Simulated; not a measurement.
# Ta4C3: energy landscapes, part 2 of 4

This session takes Ta4C3 and sets out to disturb the structure and relax it again.

DFT PBEsol, scalar-relativistic, plane waves, PAW. Earlier steps stand in the parts before.

### 5 Relaxation of the disturbed structure

The input, input.yaml:

```yaml
crystal:
  lattice:
    - [4.4026022057, 0.0, 0.0]
    - [0.0, 4.4026022057, 0.0]
    - [0.0, 0.0, 4.4026022057]
  atoms:
    - { symbol: Ta, position: [-0.0142881397, 0.4983779341, 0.5030741862] }
    - { symbol: Ta, position: [0.50052379, -0.024219861, 0.4851645395] }
    - { symbol: Ta, position: [0.5390619954, 0.4990590298, -0.0338857384] }
    - { symbol: Ta, position: [-0.0351559051, -0.016551359, -0.0062159258] }
    - { symbol: C, position: [0.505508062, 0.0103029914, 0.0180918322] }
    - { symbol: C, position: [0.0171037461, 0.5162415892, -0.0097869693] }
    - { symbol: C, position: [-0.0127535487, 0.0167896753, 0.5435580757] }
basis:
  ecutwfc: 420
kpoints:
  mp_grid: { grid: [8, 8, 8] }
hamiltonian:
  xc: pbesol
scf:
  occupations: { method: gaussian, width: 0.15 }
output:
  forces: true
  stress: true
  eigenvalues: true
relax:
  adjacent_minimum: "off"
  f_tol: 0.01
  max_steps: 80
  cell: { stress_tol: 0.1 }
```

On the command line:

```sh
$ dft run input.yaml --threads 2 --pin off --max-ram 5120MiB --backend cpu --events-out ev --progress --plain --runs-dir out
```

The program printed:

```text
Warning: RAYON_NUM_THREADS=2 ignored (pool sized by the plan → 2); use --threads N
Engine: dft, x86_64-unknown-linux-gnu
Pseudopotentials: kind: paw
Pseudopotential: Ta, paw, valence charge 13, recommended cutoff 420 eV (normal), Ta.paw
Pseudopotential: C, paw, valence charge 4, recommended cutoff 420 eV (normal), C.paw
Functional definition: PBEsol
  exchange = pbesol_x
  correlation = pbesol_c
Crystal: 7 atoms, lattice volume = 85.335 Å³
Basis set: ecut = 420 eV, 1743 PW (Γ), exchange–correlation on 60×60×60 points (8 copies of the dense FFT grid, shifted against one another)
Bands: 39, of which v1, the nominal top of the filled ones, is band 32 counted from 1 (31 counted from 0)
Symmetry: 1 space group operations
Space group: P1 (ITA 1), of the structure as read, at distance tolerance 4.4e-5 Å
k-points: 260 of 512 (time reversal used)
Non-local potential: Ta, projectors of the file, l = 0: 3, l = 1: 2, l = 2: 2, l = 3: 1
Non-local potential: C, projectors of the file, l = 0: 2, l = 1: 2, l = 2: 1
PAW form: soft (Blöchl's): semilocal exchange-correlation on the pseudo side does not see the compensation charge
PAW frozen core: Ta, regenerated for the run's functional, and the local potential with it (the file was generated under x = pbe(κ = 0.804, μ = 0.2195149727645171), c = pbe(β = 0.06672455060314922))
PAW frozen core: C, regenerated for the run's functional, and the local potential with it (the file was generated under x = pbe(κ = 0.804, μ = 0.2195149727645171), c = pbe(β = 0.06672455060314922))
PAW one-centre angular grid: Ta, 590 points (default); XC on 64 Gauss nodes
PAW one-centre angular grid: C, 110 points (default); XC on 64 Gauss nodes
Initial density: superposition of atomic densities (neutral atoms: chi_scale 0, normalization atom), corrected by the library's trained network
Initial wavefunctions: pseudopotential atomic-orbital guess
Functional: x = pbesol(κ = 0.804, μ = 0.12345679012345678), c = pbesol(β = 0.046)
SCF iter   1: F=—  HF=-39968.317213 eV  |F-HF|=—  |Δ(HF+E_count)|=         —  Δρ=1.39e-2  dr2=3.55e-1  ethr=1.77e-3  ⟨swp⟩=5.2  Hψ=39768  notcnv=0
preconditioner: auto → Kerker (q_TF=auto, 2.601 Å⁻¹)  [metal: Δε(μ)=0.001 eV  Ē_g=7.319 eV  σ=0.150 eV  W_gap=0.00  n_scr=26 (ndim 8)  ℏωp=22.7 eV  f_vac=0.000  D(μ)=3.48/eV (n_scr^D=26)]
SCF iter   2: F=—  HF=-39968.255828 eV  |F-HF|=—  |Δ(HF+E_count)|=   6.14e-2  Δρ=4.40e-3  dr2=3.36e-2  ethr=5.55e-4  ⟨swp⟩=1.1  Hψ=12256  notcnv=0  defer=1
SCF iter   3: F=—  HF=-39968.248877 eV  |F-HF|=—  |Δ(HF+E_count)|=   6.95e-3  Δρ=1.50e-3  dr2=2.52e-3  ethr=5.24e-5  ⟨swp⟩=2.1  Hψ=12376  notcnv=0  defer=1
SCF iter   4: F=—  HF=-39968.248455 eV  |F-HF|=—  |Δ(HF+E_count)|=   4.22e-4  Δρ=4.65e-4  dr2=1.71e-4  ethr=3.94e-6  ⟨swp⟩=2.0  Hψ=13087  notcnv=0  defer=1
SCF iter   5: F=—  HF=-39968.248416 eV  |F-HF|=—  |Δ(HF+E_count)|=   3.95e-5  Δρ=8.18e-5  dr2=5.11e-6  ethr=2.67e-7  ⟨swp⟩=2.0  Hψ=13889  notcnv=0  defer=1
SCF iter   6: F=—  HF=-39968.248422 eV  |F-HF|=—  |Δ(HF+E_count)|=   6.74e-6  Δρ=1.90e-5  dr2=3.86e-7  ethr=7.98e-9  ⟨swp⟩=2.2  Hψ=15791  notcnv=0  defer=11
SCF iter   7: F=-39968.248422 eV  HF=-39968.248422 eV  |F-HF|=2.49e-8  |Δ(HF+E_count)|=   6.24e-8  Δρ=4.63e-6  dr2=3.19e-8  ethr=1.56e-10  ⟨swp⟩=11.0  Hψ=42487  notcnv=0
SCF 1 converged in 7 iterations: F = -39968.248422 eV  dr2 = 3.19e-8
relax step   1: F+E_penalty+E_count = -39968.24842222 eV  Δ(F+E_penalty+E_count) = +0.000e0 eV  max|allowed force component| = 3.995e0 eV/Å  Δτ_max = 0.0000 Å  P = +8.667 GPa  Ω = 85.335 Å³  (7 SCF iters, dr2 threshold 1.00e-7 eV, accepted)
Crystal: 7 atoms, lattice volume = 86.218 Å³
Initial density: handed on by an earlier stage of this run
Initial wavefunctions: those handed on with the density
iter 1 solved again at ethr=1.03e-3 eV; its pass at ethr=3.10e-3 eV (dr2=6.59e-1 eV) is discarded
SCF iter   1: F=—  HF=-39969.734264 eV  |F-HF|=—  |Δ(HF+E_count)|=         —  Δρ=2.12e-2  dr2=6.68e-1  ethr=1.03e-3  ⟨swp⟩=1.0  Hψ=56103  notcnv=0
preconditioner: auto → Kerker (q_TF=auto, 2.596 Å⁻¹)  [metal: Δε(μ)=0.009 eV  Ē_g=7.373 eV  σ=0.150 eV  W_gap=0.04  n_scr=26 (ndim 8)  ℏωp=22.6 eV  f_vac=0.000  D(μ)=3.67/eV (n_scr^D=26)]
SCF iter   2: F=—  HF=-39969.615937 eV  |F-HF|=—  |Δ(HF+E_count)|=   1.18e-1  Δρ=1.18e-2  dr2=2.35e-1  ethr=1.03e-3  ⟨swp⟩=1.0  Hψ=10140  notcnv=0
SCF iter   3: F=—  HF=-39969.544115 eV  |F-HF|=—  |Δ(HF+E_count)|=   7.18e-2  Δρ=2.36e-3  dr2=1.19e-2  ethr=3.68e-4  ⟨swp⟩=2.0  Hψ=13837  notcnv=0
SCF iter   4: F=—  HF=-39969.540992 eV  |F-HF|=—  |Δ(HF+E_count)|=   3.12e-3  Δρ=8.32e-4  dr2=6.73e-4  ethr=1.86e-5  ⟨swp⟩=2.0  Hψ=14186  notcnv=0
SCF iter   5: F=—  HF=-39969.540856 eV  |F-HF|=—  |Δ(HF+E_count)|=   1.36e-4  Δρ=1.93e-4  dr2=4.66e-5  ethr=1.05e-6  ⟨swp⟩=2.0  Hψ=14324  notcnv=0
SCF iter   6: F=—  HF=-39969.540849 eV  |F-HF|=—  |Δ(HF+E_count)|=   7.00e-6  Δρ=5.70e-5  dr2=3.02e-6  ethr=7.28e-8  ⟨swp⟩=2.2  Hψ=14263  notcnv=0
SCF iter   7: F=-39969.540849 eV  HF=-39969.540849 eV  |F-HF|=1.88e-7  |Δ(HF+E_count)|=   4.07e-7  Δρ=1.34e-5  dr2=2.60e-7  ethr=1.09e-9  ⟨swp⟩=7.4  Hψ=44041  notcnv=0
SCF 2 converged in 7 iterations: F = -39969.540849 eV  dr2 = 2.60e-7
relax step   2: F+E_penalty+E_count = -39969.54084878 eV  Δ(F+E_penalty+E_count) = -1.292e0 eV  max|allowed force component| = 1.502e0 eV/Å  Δτ_max = 0.1994 Å  P = -1.678 GPa  Ω = 86.218 Å³  energy of the carried Pulay correction = -1.321e-3 eV  (7 SCF iters, dr2 threshold 7.00e-7 eV, accepted)
Crystal: 7 atoms, lattice volume = 84.583 Å³
Basis set: ecut = 420 eV, 1647 PW (Γ), exchange–correlation on 60×60×60 points (8 copies of the dense FFT grid, shifted against one another)
iter 1 solved again at ethr=2.56e-4 eV; its pass at ethr=3.10e-3 eV (dr2=1.64e-1 eV) is discarded
SCF iter   1: F=—  HF=-39969.840140 eV  |F-HF|=—  |Δ(HF+E_count)|=         —  Δρ=1.24e-2  dr2=1.69e-1  ethr=2.56e-4  ⟨swp⟩=1.0  Hψ=53287  notcnv=0
preconditioner: auto → Kerker (q_TF=auto, 2.604 Å⁻¹)  [metal: Δε(μ)=0.033 eV  Ē_g=7.499 eV  σ=0.150 eV  W_gap=0.12  n_scr=26 (ndim 8)  ℏωp=22.8 eV  f_vac=0.000  D(μ)=3.48/eV (n_scr^D=26)]
SCF iter   2: F=—  HF=-39969.801922 eV  |F-HF|=—  |Δ(HF+E_count)|=   3.82e-2  Δρ=6.65e-3  dr2=5.59e-2  ethr=2.56e-4  ⟨swp⟩=2.0  Hψ=12353  notcnv=0
SCF iter   3: F=—  HF=-39969.782563 eV  |F-HF|=—  |Δ(HF+E_count)|=   1.94e-2  Δρ=1.33e-3  dr2=2.79e-3  ethr=8.74e-5  ⟨swp⟩=2.0  Hψ=14124  notcnv=0
SCF iter   4: F=—  HF=-39969.781839 eV  |F-HF|=—  |Δ(HF+E_count)|=   7.24e-4  Δρ=4.62e-4  dr2=1.97e-4  ethr=4.36e-6  ⟨swp⟩=2.0  Hψ=14307  notcnv=0
SCF iter   5: F=—  HF=-39969.781882 eV  |F-HF|=—  |Δ(HF+E_count)|=   4.29e-5  Δρ=5.52e-5  dr2=2.59e-6  ethr=3.08e-7  ⟨swp⟩=2.0  Hψ=14121  notcnv=0
SCF iter   6: F=-39969.781882 eV  HF=-39969.781882 eV  |F-HF|=1.80e-7  |Δ(HF+E_count)|=   3.03e-8  Δρ=1.69e-5  dr2=2.85e-7  ethr=1.09e-9  ⟨swp⟩=8.1  Hψ=48381  notcnv=0
SCF 3 converged in 6 iterations: F = -39969.781882 eV  dr2 = 2.85e-7
relax step   3: F+E_penalty+E_count = -39969.78188180 eV  Δ(F+E_penalty+E_count) = -2.410e-1 eV  max|allowed force component| = 3.851e-2 eV/Å  Δτ_max = 0.0849 Å  P = +2.842 GPa  Ω = 84.583 Å³  energy of the carried Pulay correction = +1.136e-3 eV  (6 SCF iters, dr2 threshold 7.00e-7 eV, accepted)
Crystal: 7 atoms, lattice volume = 85.357 Å³
iter 1 solved again at ethr=5.53e-6 eV; its pass at ethr=3.10e-3 eV (dr2=3.54e-3 eV) is discarded
SCF iter   1: F=—  HF=-39969.788266 eV  |F-HF|=—  |Δ(HF+E_count)|=         —  Δρ=1.71e-3  dr2=3.21e-3  ethr=5.53e-6  ⟨swp⟩=2.0  Hψ=49019  notcnv=0
preconditioner: auto → Kerker (q_TF=auto, 2.600 Å⁻¹)  [metal: Δε(μ)=0.089 eV  Ē_g=7.418 eV  σ=0.150 eV  W_gap=0.32  n_scr=26 (ndim 8)  ℏωp=22.7 eV  f_vac=0.000  D(μ)=3.52/eV (n_scr^D=26)]
SCF iter   2: F=—  HF=-39969.787580 eV  |F-HF|=—  |Δ(HF+E_count)|=   6.86e-4  Δρ=4.71e-4  dr2=2.20e-4  ethr=5.01e-6  ⟨swp⟩=2.0  Hψ=13823  notcnv=0
SCF iter   3: F=—  HF=-39969.787620 eV  |F-HF|=—  |Δ(HF+E_count)|=   3.93e-5  Δρ=1.58e-4  dr2=2.08e-5  ethr=3.43e-7  ⟨swp⟩=2.0  Hψ=13999  notcnv=0
SCF iter   4: F=-39969.787614 eV  HF=-39969.787614 eV  |F-HF|=1.86e-7  |Δ(HF+E_count)|=   5.55e-6  Δρ=2.22e-5  dr2=4.20e-7  ethr=1.09e-9  ⟨swp⟩=5.9  Hψ=51674  notcnv=0
SCF 4 converged in 4 iterations: F = -39969.787614 eV  dr2 = 4.20e-7
relax step   4: F+E_penalty+E_count = -39969.78761393 eV  Δ(F+E_penalty+E_count) = -5.732e-3 eV  max|allowed force component| = 2.513e-3 eV/Å  Δτ_max = 0.0032 Å  P = -0.062 GPa  Ω = 85.357 Å³  energy of the carried Pulay correction = -3.297e-5 eV  (4 SCF iters, dr2 threshold 7.00e-7 eV, accepted)
Initial wavefunctions: pseudopotential atomic-orbital guess (no wavefunctions were taken with the density)
iter 1 solved again at ethr=3.79e-8 eV; its pass at ethr=3.10e-3 eV (dr2=2.42e-5 eV) is discarded
SCF iter   1: F=—  HF=-39969.787608 eV  |F-HF|=—  |Δ(HF+E_count)|=         —  Δρ=2.26e-5  dr2=4.13e-7  ethr=3.79e-8  ⟨swp⟩=4.0  Hψ=69222  notcnv=0
preconditioner: auto → Kerker (q_TF=auto, 2.600 Å⁻¹)  [metal: Δε(μ)=0.077 eV  Ē_g=7.426 eV  σ=0.150 eV  W_gap=0.28  n_scr=26 (ndim 8)  ℏωp=22.7 eV  f_vac=0.000  D(μ)=3.52/eV (n_scr^D=26)]
SCF iter   2: F=—  HF=-39969.787693 eV  |F-HF|=—  |Δ(HF+E_count)|=   8.44e-5  Δρ=1.42e-5  dr2=1.92e-7  ethr=6.46e-10  ⟨swp⟩=2.0  Hψ=17895  notcnv=0
SCF iter   3: F=—  HF=-39969.787693 eV  |F-HF|=—  |Δ(HF+E_count)|=   4.94e-8  Δρ=2.79e-6  dr2=5.35e-9  ethr=3.00e-10  ⟨swp⟩=2.5  Hψ=13964  notcnv=0
SCF iter   4: F=—  HF=-39969.787693 eV  |F-HF|=—  |Δ(HF+E_count)|=  9.75e-10  Δρ=1.07e-6  dr2=4.57e-10  ethr=8.36e-12  ⟨swp⟩=2.0  Hψ=14276  notcnv=0
SCF iter   5: F=-39969.787693 eV  HF=-39969.787693 eV  |F-HF|=1.46e-11  |Δ(HF+E_count)|=  1.53e-10  Δρ=1.93e-7  dr2=4.18e-11  ethr=1.00e-12  ⟨swp⟩=5.2  Hψ=35114  notcnv=0
SCF 5 converged in 5 iterations: F = -39969.787693 eV  dr2 = 4.18e-11
relax step   5: F+E_penalty+E_count = -39969.78769278 eV  Δ(F+E_penalty+E_count) = -7.885e-5 eV  max|allowed force component| = 2.166e-3 eV/Å  Δτ_max = 0.0000 Å  P = -0.057 GPa  Ω = 85.357 Å³  stress off target by 6.85e-2 GPa  SCF on the basis re-selected at this cell (its energy is not comparable with the rows above)  (5 SCF iters)
basis re-selected at this cell: Δ(F+E_penalty+E_count) = -7.885e-5 eV, ΔP = +0.005 GPa vs the last step (what re-selecting the basis moved, of the pressure what is left beyond the Pulay correction that the steps carried, after the strain that the cell walked since its last selection, with what the two solves' SCF thresholds leave and, on support functions, any second-order correction that the steps lacked; it is no measure of the basis error at this ecutwfc). This SCF's stress stands 6.85e-2 GPa from its target on what of the cell is left free (relax.cell.stress_tol is 1.00e-1 GPa) and its largest allowed force component is 2.17e-3 eV/Å (relax.f_tol is 1.00e-2 eV/Å): within both
SCF converged after 5 iterations
Free energy (F): -39969.787693 eV
Harris-Foulkes:  -39969.787693 eV  (|F-HF|=1.46e-11)
Internal energy: -39969.748116 eV  (E = F + TS)
E sigma→0 (E₀):  -39969.767904 eV
Entropy (-TS):   -0.039577 eV (-5.654 meV/atom)
Fermi energy:    18.953152 eV
--- Per-component energies (eV) ---
  E_band       = -325.044055
  E_kinetic    = 1738.639923
  E_local      = -2323.951816  (includes V_loc(G=0)·N_el)
  E_nonlocal   = 148.827017
  E_hartree    = 796.838394
  E_xc         = -1016.047332
  E_vxc        = -999.703290  (∫ρ·V_xc dr)
  E_paw        = -33376.725223  (= ΣΔE_a)
  E_vpaw       = -482.533429  (= ΣTr[D̂ρ^β])
  E_aug_tail   = 0.000717  (compensation charges beyond the density's cutoff)
  E_ewald      = -5938.247683
  E_core_change = 0.917887  (= ΣΔE_core)
  E_smearing   = -0.039577  (= −TS)
  E_closure    = 0.000000  (closes the sum)
  Σ components = -39969.787693   (vs F -39969.787693, Δ=0.00e0)
--- Forces (eV/Å), atoms counted from 1 ---
  atom   1  Ta    -0.00216622     0.00017537     0.00017626
  atom   2  Ta    -0.00013928    -0.00045667     0.00097110
  atom   3  Ta    -0.00115968    -0.00068872     0.00021833
  atom   4  Ta     0.00095763    -0.00079546     0.00047269
  atom   5  C     -0.00011824     0.00081726    -0.00102818
  atom   6  C      0.00121626     0.00032151    -0.00106913
  atom   7  C      0.00140969     0.00062650     0.00025914
  max |Σ_I F_I| component: 2.11e-7 eV/Å
--- Stress (GPa, compression-positive) ---
       -0.065187      -0.006648      -0.003056
       -0.006648      -0.053976       0.010399
       -0.003056       0.010399      -0.051390
  P = ⅓ Tr σ = -0.0569 GPa (-0.569 kbar)
--- Band table (eV; the first three rows and the last of 260) ---
  k-point 0: bands = ["-49.4338", "-48.8356", "-48.7847", "-48.7847", "-16.1778", "-16.1777", "-16.1776", "-15.5453", "-15.5453", "-15.5452", "-15.4615", "-15.4615", "-15.4615", "-15.0607", "-15.0607", "-15.0605", "4.8441", "6.5539", "6.5539", "14.2205", "15.0110", "15.0110", "15.0111", "15.3279", "15.3281", "15.3284", "17.7440", "17.7444", "17.7447", "18.4408", "18.4412", "18.4424", "18.4535", "18.4537", "18.4542", "20.4504", "20.4508", "22.3969", "22.8242"]
  k-point 1: bands = ["-49.4336", "-48.8340", "-48.7864", "-48.7846", "-16.1688", "-16.1687", "-16.1639", "-15.5471", "-15.5456", "-15.5455", "-15.4639", "-15.4639", "-15.4634", "-15.0799", "-15.0682", "-15.0681", "4.9901", "6.6286", "6.6704", "14.2347", "14.8869", "14.8870", "15.0303", "15.0988", "15.3382", "15.3384", "17.0116", "17.2806", "17.7520", "17.7526", "18.0691", "18.0695", "18.2517", "19.1561", "19.1567", "20.5146", "21.3329", "22.5146", "22.8303"]
  k-point 2: bands = ["-49.4332", "-48.8296", "-48.7913", "-48.7846", "-16.1461", "-16.1460", "-16.1287", "-15.5532", "-15.5531", "-15.5519", "-15.4682", "-15.4629", "-15.4629", "-15.1284", "-15.0874", "-15.0873", "5.3946", "6.7963", "6.9788", "13.7650", "14.6932", "14.6935", "14.8916", "15.2716", "15.2719", "15.3546", "15.6604", "15.7410", "17.4126", "17.4132", "17.7654", "18.4758", "18.4762", "19.9918", "19.9923", "20.6836", "21.1848", "22.3184", "23.0315"]
  k-point 259: bands = ["-49.4321", "-48.8022", "-48.8022", "-48.8021", "-16.2834", "-16.2833", "-16.2833", "-15.5912", "-15.5237", "-15.5237", "-15.5236", "-15.2614", "-15.2614", "-15.2613", "-14.9993", "-14.9993", "9.1511", "9.1513", "9.1516", "10.4570", "11.1678", "11.1679", "11.1681", "13.6521", "13.6521", "13.9123", "13.9126", "13.9128", "17.8925", "17.8928", "17.8939", "18.9319", "22.4201", "22.4202", "22.4204", "22.4635", "22.4637", "22.7849", "22.7858"]
--- Relaxed structure (4 steps of the walk, 4 accepted, 1 SCFs on fresh bases) ---
  F+E_penalty+E_count = -39969.78769278 eV   max|allowed force component| = 2.166e-3 eV/Å   (the final SCF, on the basis selected at the relaxed cell)
  cell:  # Å, volume = 85.3572 Å³
    - [4.403065866686792, 0.00012648488946927737, 5.821147891784512e-5]
    - [0.00012648488946927737, 4.4029494895937615, -0.00019789824722268737]
    - [5.821147891784512e-5, -0.00019789824722268737, 4.402922632957164]
  atoms:
    - { symbol: Ta, position: [6.764558118744301e-5, 0.49999524381543464, 0.5000026471460727] }
    - { symbol: Ta, position: [0.49999167990606186, 1.3332528894093605e-5, 0.49999300876465225] }
    - { symbol: Ta, position: [0.5000049685366449, 0.5000041995102765, -8.362836076085614e-6] }
    - { symbol: Ta, position: [-1.7984638600239654e-5, 8.710281985762633e-6, -8.157789951343913e-6] }
    - { symbol: C, position: [0.49999910428157196, -9.81540582951117e-6, 1.1381919006468881e-5] }
    - { symbol: C, position: [-1.763832956654888e-5, 0.5000002813833353, 1.729376734939115e-5] }
    - { symbol: C, position: [-2.777533729983536e-5, -1.1952314097127709e-5, 0.4999921891289466] }
```

Run time: 3.4 min. Hardware: 2 threads of Intel Xeon Platinum 8488C (Sapphire Rapids), shared host; peak memory 0.94 GiB.

Relaxation path:

```csv
step,energy from step 1 (eV/cell),largest force component (eV/Å),pressure (GPa),volume (Å³)
1,0.0000,3.9951,8.67,85.34
2,-1.2924,1.5021,-1.68,86.22
3,-1.5335,0.0385,2.84,84.58
4,-1.5392,0.0025,-0.06,85.36
5,-1.5393,0.0022,-0.06,85.36
```

Step 1 is the start. Step 5 repeats the geometry before it on a plane-wave basis chosen anew for that cell, so its energy need not be comparable with the rows above.

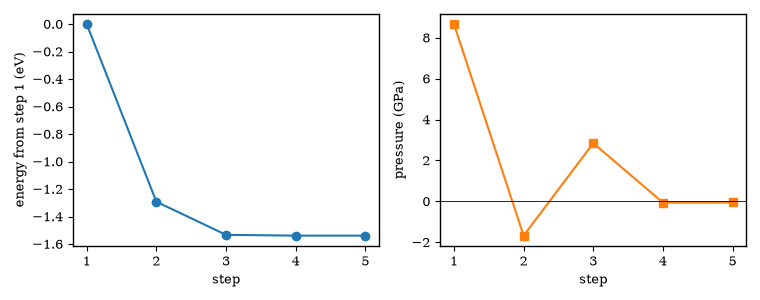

Energy and pressure along the relaxation.

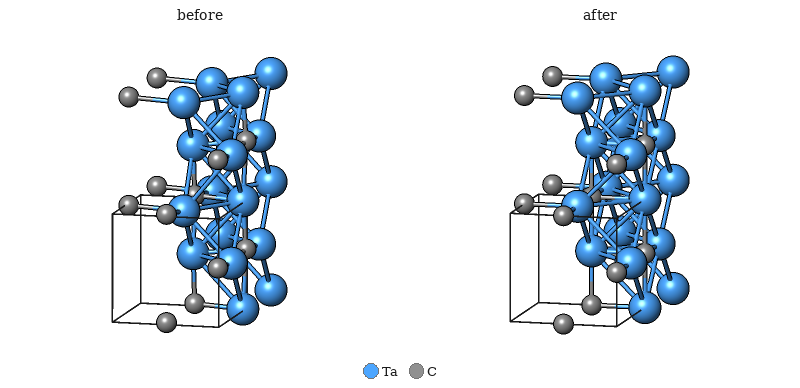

Before and after, at one scale.

|  | before | after | change |
| --- | --- | --- | --- |
| a (Å) | 4.403 | 4.403 | 0.0 % |
| b (Å) | 4.403 | 4.403 | 0.0 % |
| c (Å) | 4.403 | 4.403 | 0.0 % |
| volume (Å³/atom) | 12.19 | 12.19 | 0.0 % |
| shortest distance (Å) | 1.990 | 2.201 | +10.6 % |
| space group (0.01 Å) | P1 | Pm-3m | changed |

### 6 Breaking the symmetry

All atoms moved at random, sigma 0.25 Å a component, cell strained at random, sigma 0.1. Displacements in the unstrained cell, with the mean shift removed:

| atom | ux (Å) | uy (Å) | uz (Å) |
| --- | --- | --- | --- |
| Ta1 | -0.073 | -0.075 | 0.096 |
| Ta2 | 0.395 | -0.303 | 0.155 |
| Ta3 | 0.015 | 0.217 | -0.188 |
| Ta4 | -0.515 | -0.031 | -0.373 |
| C5 | -0.528 | -0.015 | 0.202 |
| C6 | 0.123 | 0.135 | 0.267 |
| C7 | 0.584 | 0.071 | -0.159 |

Strain (xx, yy, zz, yz, xz, xy; engineering shear): (0.0118, -0.0357, -0.0254, -0.1201, -0.1914, -0.0064).

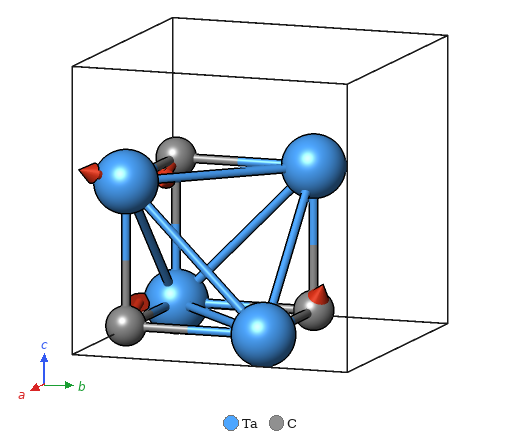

The displacements as arrows, enlarged. Each atom of the cell is drawn once.

[end of part 2 of 4]
